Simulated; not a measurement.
# Nd3BeCl: the cost of one run

Computed with an electronic-structure code (DFT PBE, scalar-relativistic, plane waves, PAW; 4f electrons in the core of a trivalent norm-conserving potential, unless a step's input says otherwise).

### 1 The starting structure

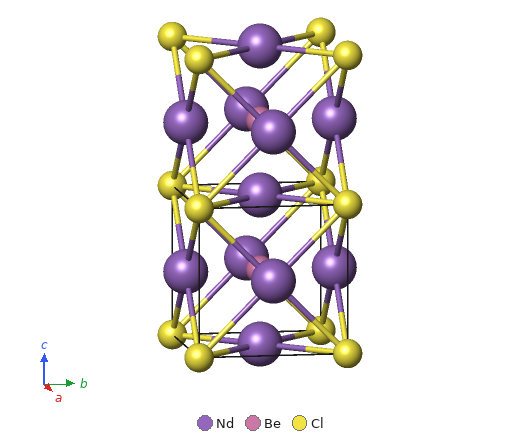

The starting structure, seen slightly off an axis (neodymium purple, beryllium pink, chlorine yellow). 1×1×2 cells are drawn. Atoms on the faces are drawn again on the opposite ones.

Coordinates:

```cif
data_structure
_symmetry_space_group_name_H-M 'Pm-3m'
_symmetry_Int_Tables_number 221
_cell_length_a 4.9781
_cell_length_b 4.9781
_cell_length_c 4.9781
_cell_angle_alpha 90.000
_cell_angle_beta 90.000
_cell_angle_gamma 90.000
_cell_volume 123.36
loop_
_atom_site_label
_atom_site_type_symbol
_atom_site_symmetry_multiplicity
_atom_site_Wyckoff_symbol
_atom_site_fract_x
_atom_site_fract_y
_atom_site_fract_z
_atom_site_occupancy
Nd1 Nd 3 c 0.50000 0.00000 0.50000 1
Be1 Be 1 b 0.50000 0.50000 0.50000 1
Cl1 Cl 1 a 0.00000 0.00000 0.00000 1
```

The cell is invented: species swapped into a database cell of Pr3InO (Pm-3m, No. 221), with Nd on the Pr sites, Cl on the In sites and Be on the O sites. The dimensions are guesses.

### 2 Probe: one point on a coarse mesh

input.yaml

```yaml
crystal:
  lattice:
    - [4.97807108, 0.0, 0.0]
    - [0.0, 4.97807108, 0.0]
    - [0.0, 0.0, 4.97807108]
  atoms:
    - { symbol: Nd, position: [0.5, 0.0, 0.5] }
    - { symbol: Nd, position: [0.5, 0.5, 0.0] }
    - { symbol: Nd, position: [0.0, 0.5, 0.5] }
    - { symbol: Be, position: [0.5, 0.5, 0.5] }
    - { symbol: Cl, position: [0.0, 0.0, 0.0] }
basis:
  ecutwfc: 660
kpoints:
  mp_grid: { grid: [4, 4, 4] }
hamiltonian:
  xc: pbe
  pseudopotentials:
    kind: paw
    paw: { Nd: "pseudopotentials/pbe/nc/lanthanide_3plus/Nd.nc.paw" }
scf:
  occupations: { method: gaussian, width: 0.1 }
  lower_state_search: "off"
output:
  forces: true
  stress: true
  eigenvalues: true
```

Launch:

```bash
dft run input.yaml --threads 1 --pin off --max-ram 2560MiB --backend cpu --events-out ev --progress --plain --runs-dir out
```

Q: Estimate wall time and peak memory on 1 thread of Intel Xeon at 2.50GHz (Skylake/Cascade Lake), shared host.

About 11 s, with a peak of 0.42 GiB.
